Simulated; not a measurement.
## Electronic structure of ZrBr in real space

Input file:

```
crystal:
  lattice:
    - [1.7604323421, 1.0163860866, 9.4259765125]
    - [-1.7604323421, 1.0163860866, 9.4259765125]
    - [0.0, -2.0327721732, 9.4259765125]
  atoms:
    - { symbol: Zr, position: [0.2083678483, 0.2083678483, 0.2083678483] }
    - { symbol: Zr, position: [0.7916321517, 0.7916321517, 0.7916321517] }
    - { symbol: Br, position: [0.3907926197, 0.3907926197, 0.3907926197] }
    - { symbol: Br, position: [0.6092073803, 0.6092073803, 0.6092073803] }
basis:
  ecutwfc: 420
kpoints:
  mp_grid: { grid: [15, 15, 15] }
hamiltonian:
  xc: pbe
  dispersion: d3bj
scf:
  occupations: { method: gaussian, width: 0.1 }
output:
  forces: true
  stress: true
  eigenvalues: true
  write_density: true
  write_potential: true
  elf: true
  volumetric_format: npy
relax:
  adjacent_minimum: "off"
  f_tol: 0.01
  max_steps: 30
  cell: { stress_tol: 0.1, fix: [volume] }
```

Launched as:

```sh
dft run input.yaml --threads 2 --pin off --max-ram 5120MiB --backend cpu --events-out ev --progress --plain --runs-dir out
```

Below, planes, directions and counts refer to the conventional cell (a = 3.50 Å, b = 3.50 Å, c = 28.55 Å, α = 90.00°, β = 90.00°, γ = 120.00°).

The fields are those of the relaxed geometry.

Space group R-3m; changed on purpose from its base cell (volume × 1.03, shape and atoms relaxed).

Theory: DFT PBE+D3(BJ), scalar-relativistic, plane waves, PAW.

Core electrons are frozen (PAW), and the valence fields are smoothed inside the atomic spheres.

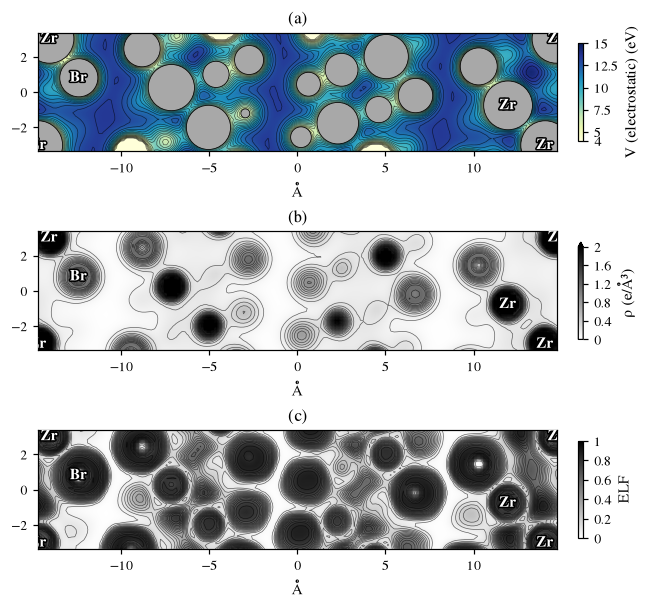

Figure 1. (a) electrostatic potential (local pseudopotential plus Hartree) felt by an electron; (b) valence pseudo-density; (c) ELF on the (111) plane of the conventional cell. Grey discs cover the atomic cores in the potential map.

> Interpret the plot.

The plane passes through Zr and Br nuclei. Atoms just off the plane (Zr, 0.4 Å away and Br, 0.3 Å away) can leave unmarked features too. Zr–Br (2.77 Å): ρ at the midpoint is about 0.31 e/Å³; the ELF is about 0.30 at the midpoint. Zr–Zr (3.09 Å): the density is about 0.19 e/Å³ at the midpoint; the ELF is about 0.20 at the midpoint (no localised pair shows between them). Between the atoms the lowest density in this plane is 0.007 e/Å³. The features right at Zr lie inside the PAW spheres, where the map follows smoothed inner orbitals and isn't to be read closely. Outside the cores the potential energy rises away from the atoms and is highest about 2.3 Å from the nearest atoms; its zero is arbitrary.

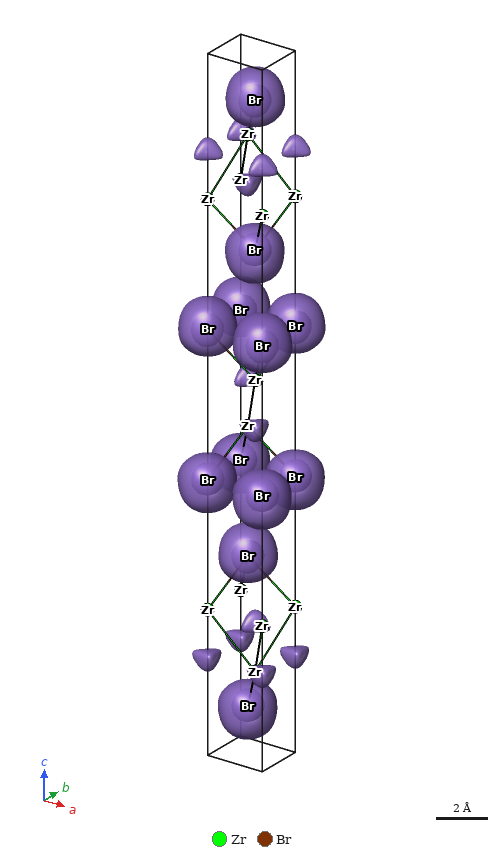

Figure 2. Isosurface of the electron localisation function at 0.75 (purple), seen slightly off an axis. Only the valence region is drawn (cores and ρ < 0.01 e/Å³ removed). Sticks mark near contacts.

> Describe the localisation domains.

The surface consists of six regions wrapped around Br (the valence shell of each) and six pockets between the atoms, centred on no nucleus (multi-centre or interstitial), counted in one cell of 12 atoms. Any copies at cell faces, edges or corners count once.

> Does the calculation make it a metal, or give it a gap?

It is gapless in this calculation (a metal or semimetal).

Run time: the PBE+D3(BJ) fixed-volume relaxation behind this (4 atoms in its input) took 2.3 min of wall time on 2 threads (processor not recorded). The program was a development build.
